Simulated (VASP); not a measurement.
# Neighbours in KMnF₃, shell by shell

KMnF₃ in the cubic space group Pm3̄m, a = 4.157 Å. The picture shows the structure after relaxing cell and atoms with PBEsol with D3(BJ) dispersion in VASP.

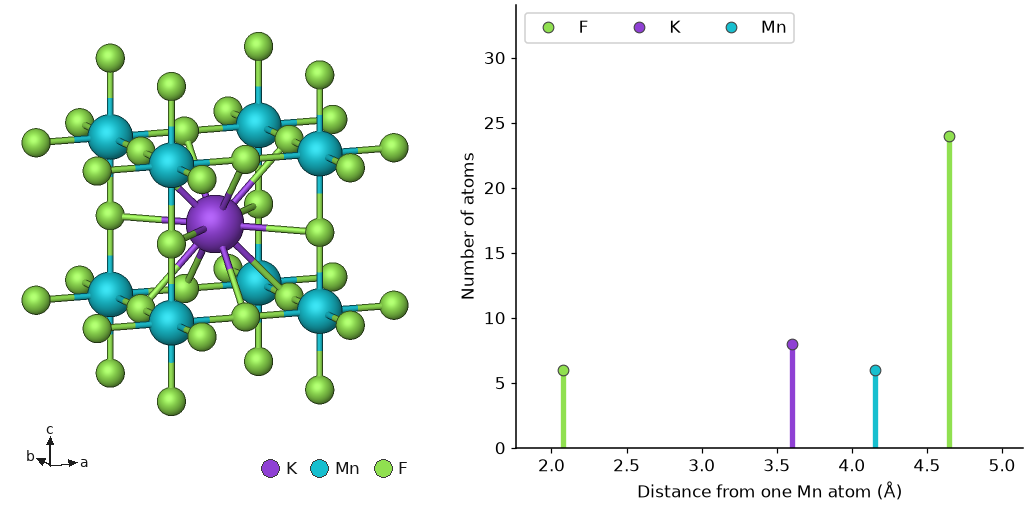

Counting outward from one Mn, the atoms come in shells: 6 F at 2.08 Å, 8 K at 3.60 Å, 6 Mn at 4.16 Å and 24 F at 4.65 Å. These are the distances at which a pair distribution function of the crystal peaks. The nearest other Mn atoms lie 4.16 Å away, 2.00 times as far as the first shell.

| distance (Å) | element | atoms |
| --- | --- | --- |
| 2.078 | F | 6 |
| 3.600 | K | 8 |
| 4.157 | Mn | 6 |
| 4.647 | F | 24 |

Cost of the run (VASP, cell relaxation, PBEsol+D3(BJ), spin-polarised, KMnF3, 5 atoms, k-mesh 5×5×5, cutoff 560 eV): 25 s of wall time on 2 MPI ranks of Intel Xeon 6975P-C (Granite Rapids), shared host.
